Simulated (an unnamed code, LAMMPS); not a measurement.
# Li+ BF4- in ethylene carbonate and trimethyl phosphate, from a frame at 350 K (137 atoms): geometry optimisation

Aim: bring Li+ BF4- in ethylene carbonate and trimethyl phosphate, from a frame at 350 K (137 atoms) to a nearby minimum of the energy and see what moves.

Calculated with the unnamed code; Kohn-Sham DFT, LDA, PAW (set soft_2), plane waves.

### 1. Set-up

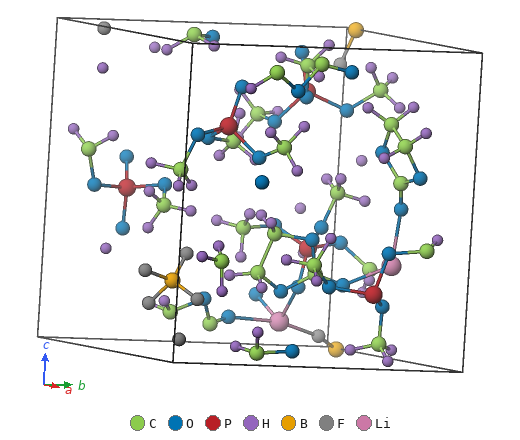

The cell as given, slightly off an axis (carbon green, oxygen blue, phosphorus red, hydrogen purple, boron orange, fluorine grey, lithium pink). Bonds to atoms that aren't drawn are left out. Some periodic images of atoms are drawn too.

The cell holds 137 atoms: 27 C, 32 O, 5 P, 61 H, 2 B, 8 F and 2 Li. Its edges and angles: a = 11.660 Å, b = 11.660 Å, c = 11.660 Å, α = 90.0°, β = 90.0°, γ = 90.0°. 4 ethylene carbonate, 5 trimethyl phosphate, 2 Li+, 2 BF4- placed at random, at 1.3 g/cm³; overlaps pushed apart, then 10 ps at 550 K with stiff harmonic cages for PF6 and BF4 with UFF radii; Joung-Cheatham ions (J. Phys. Chem. B 112, 9020 (2008)); MMFF94 bonds, angles, torsions, charges and radii (Halgren, J. Comput. Chem. 17, 490 (1996)) in harmonic and 12-6 forms; charges of ions scaled by 0.8. Snapshot after 30 ps at 350 K and fixed volume.

Limits known from the start: The network of contacts between molecules at the start is that of the classical potential that made the cell. The functional has no dispersion term, which matters for the binding between molecules or layers, where LDA binds through overlap of densities alone. The density was typed from a rule of thumb and may lie off the real one at this temperature. Only the Γ point is sampled, in a cell whose shortest periodic width is 12 Å.

### 2. Single point at the start

A single point comes first, to see the forces before anything moves.

The input, input.yaml:

```yaml
crystal:
  lattice:
    - [11.66004, 0.0, 0.0]
    - [0.0, 11.66004, 0.0]
    - [0.0, 0.0, 11.66004]
  atoms:
    - { symbol: C, position: [0.75352, 0.45433, 0.66724] }
    - { symbol: O, position: [0.65062, 0.41831, 0.62651] }
    - { symbol: P, position: [0.5808, 0.33947, 0.71681] }
    - { symbol: O, position: [0.5866, 0.37511, 0.84168] }
    [... 127 atom lines left out ...]
    - { symbol: F, position: [0.55521, 0.11426, 0.15402] }
    - { symbol: F, position: [0.59296, 0.21638, 0.31545] }
    - { symbol: F, position: [0.73499, 0.19609, 0.18305] }
    - { symbol: F, position: [0.67246, 0.03967, 0.2641] }
    - { symbol: Li, position: [0.6591, 0.89296, 0.30224] }
    - { symbol: Li, position: [0.1785, 0.74495, 0.08488] }
kpoints:
  mp_grid: { grid: [1, 1, 1] }
hamiltonian:
  xc: lda
scf:
  occupations: { method: fixed }
output:
  forces: true
  stress: true
  populations: true
  dos:
    method: { smearing: { sigma: 0.08 } }
    de: 0.1
    projected: { site_lists: { B: [B], C: [C], F: [F], H: [H], Li: [Li] } }
  eigenvalues: true
```

On the command line:

```
$ dft run input.yaml --threads 4 --pin off --max-ram 8192MiB --backend cpu --events-out ev --progress --plain --runs-dir out
```

Run time: 26 s. Hardware: 4 threads of Arm Neoverse V1, shared host; peak memory 1.9 GiB.

Numbers from this run:

```
free energy                                      : -35964.9669 eV
free energy per atom                             : -262.5180 eV/atom
SCF cycles                                       : 11
pressure                                         : -1.205 GPa
r.m.s. force component                           : 1.077 eV/Å
longest force                                    : 4.343 eV/Å
Fermi energy                                     : -1.461 eV
gap (highest filled to lowest empty level) : 4.942 eV
spilling of the projection                       : 0.01388
```

The r.m.s. force component of 1.1 eV/Å and the pressure of -1.2 GPa set the starting point.

Neighbours are counted within 1.34 Å (H-C), 1.73 Å (O-C), 2.08 Å (O-P), 2.43 Å (O-Li), 1.85 Å (C-C), 1.72 Å (F-B), 2.16 Å (F-Li).

Length of the force by element and coordination:

| element | coordination | atoms | mean length of the force (eV/Å) | spread | least | most |
| --- | --- | --- | --- | --- | --- | --- |
| B | all | 2 | 2.72 | 0.438 | 2.28 | 3.16 |
| C | all | 27 | 2.17 | 0.927 | 0.772 | 4.12 |
| C | 3 | 4 | 2.06 | 1.01 | 0.772 | 3.59 |
| C | 4 | 23 | 2.19 | 0.910 | 0.996 | 4.12 |
| F | all | 8 | 1.24 | 0.716 | 0.345 | 2.57 |
| F | 1 | 6 | 0.991 | 0.570 | 0.345 | 1.91 |
| F | 2 | 2 | 1.98 | 0.589 | 1.39 | 2.57 |
| H | all | 61 | 1.15 | 0.742 | 0.246 | 3.32 |
| Li | all | 2 | 0.361 | 0.128 | 0.233 | 0.489 |
| Li | 3 | 1 | 0.233 | 0 | 0.233 | 0.233 |
| Li | 5 | 1 | 0.489 | 0 | 0.489 | 0.489 |
| O | all | 32 | 2.02 | 0.879 | 0.505 | 4.34 |
| O | 1 | 3 | 2.69 | 0.369 | 2.17 | 2.96 |
| O | 2 | 29 | 1.95 | 0.888 | 0.505 | 4.34 |
| P | all | 5 | 1.97 | 0.943 | 0.887 | 3.49 |

### 3. Relaxation

The atoms are relaxed in the fixed cell, aiming at the force tolerance of the input.

input.yaml, the sections that differ from step 2:

```yaml
output:
  forces: true
relax:
  f_tol: 0.05
  max_steps: 200
# crystal, kpoints, hamiltonian, scf: as in step 2
```

The job ended after 7.5 min (4 threads; peak memory 1.7 GiB).

Step by step (22 of 48):

| step | energy less that of the first step (eV) | largest force component (eV/Å) |
| --- | --- | --- |
| 1 | 0.0000 | 3.8867 |
| 3 | -6.5289 | 1.6000 |
| 5 | -7.4922 | 0.3315 |
| 8 | -7.9615 | 0.6536 |
| 10 | -8.1410 | 0.4526 |
| 12 | -8.2649 | 0.2743 |
| 14 | -8.3736 | 0.3552 |
| 17 | -8.5177 | 0.3023 |
| 19 | -8.5971 | 0.2157 |
| 21 | -8.6479 | 0.3026 |
| 23 | -8.6952 | 0.4597 |
| 26 | -8.7427 | 0.0965 |
| 28 | -8.7511 | 0.0608 |
| 30 | -8.7566 | 0.0560 |
| 32 | -8.7603 | 0.0869 |
| 35 | -8.7670 | 0.1639 |
| 37 | -8.7709 | 0.2057 |
| 39 | -8.7770 | 0.0672 |
| 41 | -8.7803 | 0.1415 |
| 44 | -8.7835 | 0.0867 |
| 46 | -8.7853 | 0.0562 |
| 48 | -8.7870 | 0.0428 |

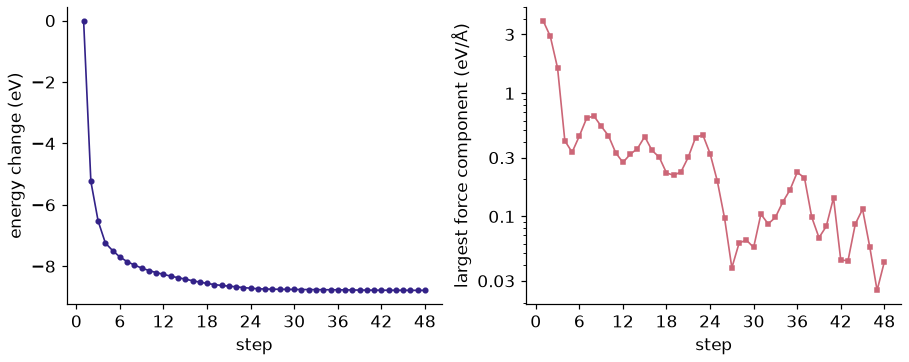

Energy and largest force along the relaxation.

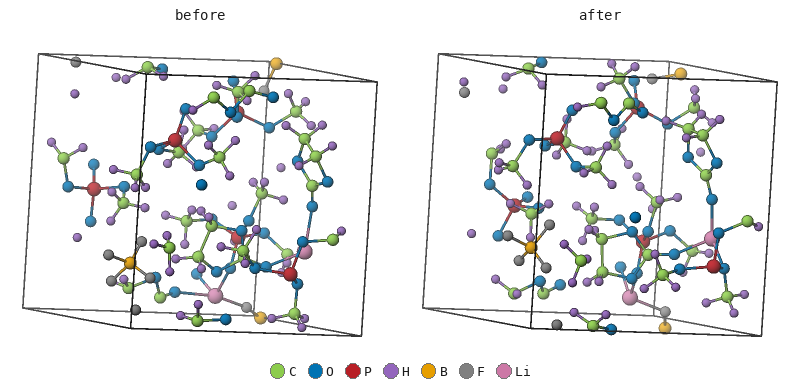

Before and after, at one scale. Bonds to atoms that aren't drawn are left out.

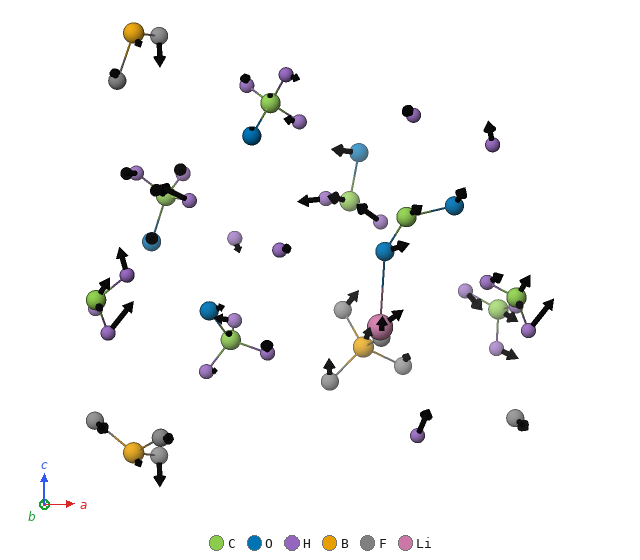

Displacements in the relaxation, scaled; the longest in the cell stands for 2.76 Å. Drawn is a slice 4 Å thick, seen along the normal of the ac plane. Bonds to atoms that aren't drawn are left out.

The atoms that moved most (Å):

```csv
atom,dx,dy,dz,length
H64,-0.456,2.704,-0.264,2.755
H63,-1.473,1.639,0.643,2.296
H82,-1.754,-1.392,0.360,2.268
H51,0.703,0.964,-1.834,2.188
H79,-0.099,2.010,-0.746,2.147
O55,0.748,1.452,-1.389,2.144
H45,0.694,1.600,1.215,2.126
H16,-1.315,-1.268,0.997,2.081
```

The relaxation changed the energy by -64.1 meV/atom, and atoms moved by 1.2 Å r.m.s., 2.8 Å at most.

### 4. Distances and neighbours after relaxation

Bonds before and after, by the cutoffs listed below:

| pair | bonds before | bonds after | mean before (Å) | mean after (Å) | spread before (Å) | spread after (Å) |
| --- | --- | --- | --- | --- | --- | --- |
| H-C | 61 | 61 | 1.090 | 1.102 | 0.033 | 0.002 |
| O-C | 35 | 35 | 1.383 | 1.382 | 0.072 | 0.076 |
| O-P | 20 | 20 | 1.596 | 1.545 | 0.057 | 0.045 |
| O-Li | 6 | 6 | 2.053 | 1.915 | 0.115 | 0.056 |
| C-C | 4 | 4 | 1.511 | 1.512 | 0.030 | 0.007 |
| F-B | 8 | 8 | 1.390 | 1.399 | 0.031 | 0.015 |
| F-Li | 2 | 2 | 1.868 | 1.887 | 0.094 | 0.063 |

Density 1.30 g/cm³, 11.57 Å³ an atom.

Pair distribution functions g(r), in bins of 0.2 Å:

```csv
r (Å),total,H-H,H-O,H-C,H-F,H-P,H-B
1.00,0.58,0.00,0.00,3.31,0.00,0.00,0.00
1.20,2.89,0.00,0.00,15.45,0.00,0.00,0.00
1.40,1.50,0.00,0.00,0.00,0.00,0.00,0.00
1.60,0.52,0.00,0.00,0.00,0.00,0.00,0.00
1.80,1.17,5.52,0.00,0.00,0.00,0.00,0.00
2.00,1.06,0.08,4.55,0.00,0.60,0.00,0.00
2.20,1.00,0.14,0.71,1.27,2.40,0.00,0.00
2.40,0.57,1.16,0.66,0.00,0.21,0.00,0.00
2.60,0.81,0.79,0.95,0.17,1.52,0.58,0.00
2.80,0.83,1.09,0.83,0.77,1.16,4.52,2.62
3.00,0.95,0.75,0.91,1.15,0.70,2.48,1.13
3.20,0.96,0.76,0.88,1.18,0.37,1.04,1.96
3.40,0.97,0.65,0.89,0.91,1.68,3.31,0.85
3.60,0.87,0.80,0.87,1.00,0.99,0.79,1.98
3.80,1.09,1.15,1.33,0.82,1.89,0.43,1.42
4.00,1.04,1.02,1.25,1.12,1.05,0.78,1.28
4.20,1.12,0.77,1.71,0.91,1.24,0.23,1.49
4.40,1.00,0.95,1.07,1.07,1.52,0.85,0.81
4.60,1.09,1.11,1.06,1.27,1.10,1.27,2.43
4.80,0.94,0.97,0.62,1.28,0.67,0.81,1.12
5.00,1.00,1.17,0.92,0.98,0.99,1.33,0.43
5.20,0.96,0.97,0.80,1.06,0.82,0.69,0.97
5.40,0.95,1.17,0.85,0.79,0.98,1.22,0.36
5.60,1.00,1.04,1.13,0.78,0.91,0.85,0.82
```

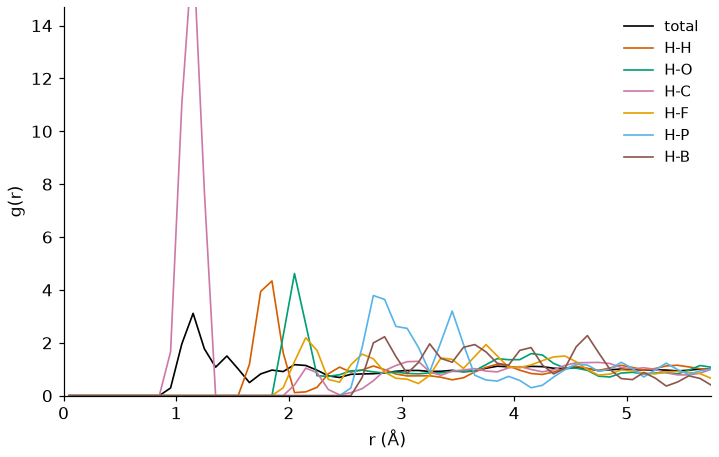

Pair distribution functions, lightly smoothed, with peaks cut at 14.

Bonds by pair of elements; cutoffs follow the first minimum of g(r), held within bounds set by covalent radii, and pairs that aren't listed don't count as bonded:

```csv
pair A-B,cutoff (Å),bonds,mean length (Å),spread (Å),shortest (Å),B about A,A about B
H-C,1.34,61,1.10,0.002,1.10,1,2.26
O-C,1.73,35,1.38,0.076,1.20,1.09,1.30
O-P,1.98,20,1.54,0.045,1.46,0.625,4
O-Li,2.43,6,1.92,0.056,1.86,0.188,3
C-C,1.85,4,1.51,0.007,1.50,0.296,0.296
F-B,1.72,8,1.40,0.015,1.39,1,4
F-Li,2.38,2,1.89,0.063,1.82,0.25,1
```

How many atoms have how many bonded neighbours:

```
element  mean   1   2  3   4
      B     4   0   0  0   2
      C  3.85   0   0  4  23
      F  1.25   6   2  0   0
      H     1  61   0  0   0
     Li     4   0   0  0   2
      O  1.91   4  27  1   0
      P     4   0   0  0   5
```

Bond angles, per cent of each kind in bins of 5°:

```
angle (°)  H-C-O  H-C-H  O-P-O  C-C-H  C-O-P
   95–100    0.0    0.0    3.3    0.0    0.0
  100–105    0.0    0.0   36.7    0.0    0.0
  105–110   63.9   60.4   10.0    0.0    0.0
  110–115   36.1   39.6   16.7   93.8    0.0
  115–120    0.0    0.0   33.3    6.2   46.7
  120–125    0.0    0.0    0.0    0.0   53.3
```

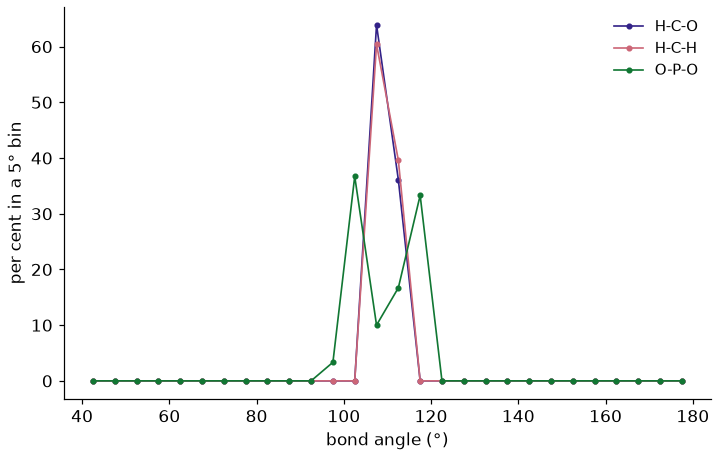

Distributions of the most common bond angles.

Bond angles (no mean is given where the spread exceeds 20°):

```csv
angle,count,mean (°),spread (°)
H-C-O,61,109,1.4
H-C-H,53,110,0.8
O-P-O,30,109,6.3
C-C-H,16,113,1.2
C-O-P,15,120,1.8
```

Bond length by coordination (bonds to H left out):

| element | coordination | atoms | mean bond length (Å) |
| --- | --- | --- | --- |
| C | 3 | 4 | 1.29 |
| C | 4 | 23 | 1.45 |
| F | 1 | 6 | 1.39 |
| F | 2 | 2 | 1.66 |
| O | 1 | 4 | 1.33 |
| O | 2 | 27 | 1.49 |
| O | 3 | 1 | 1.68 |

Rings of the network by King's shortest-path rule, up to 12 atoms, one path for each pair of neighbours; H, halogens, alkali and alkaline-earth atoms are left out, and the last column divides by all other atoms, bonded or not:

| ring size (atoms) | rings | per network atom |
| --- | --- | --- |
| 5 | 4 | 0.061 |

First main peaks of g(r), for some of the pairs, lie near 1.8 Å (H-H), 2.1 Å (H-O), 1.1 Å (H-C), 2.2 Å (H-F), 2.8 Å (H-P) and 2.8 Å (H-B). By these cutoffs all B atoms have 4, 85 % of C atoms have 4, 75 % of F atoms have 1 and all H atoms have 1 bonded neighbour. The H-C-O angle averages 109° with a spread of 1.4°. All rings counted have 5 atoms.

(Continued in part 2 of 2.)

[Logs are printed without paths, hosts, clocks, repeated set-up lines and the standing remarks that a program may print on its own settings, such as how far it seeks lower states.]

[Hosts, paths, dates, database ids (printed as entryN), source tags and the programs' standing remarks are cut or masked in the printed files.]

[The MMFF94 radii named for the starting cell were scaled by 0.96; in molecules described by MMFF94, hydrogen bound to N, O or S took a small fixed 12-6 site in their place.]
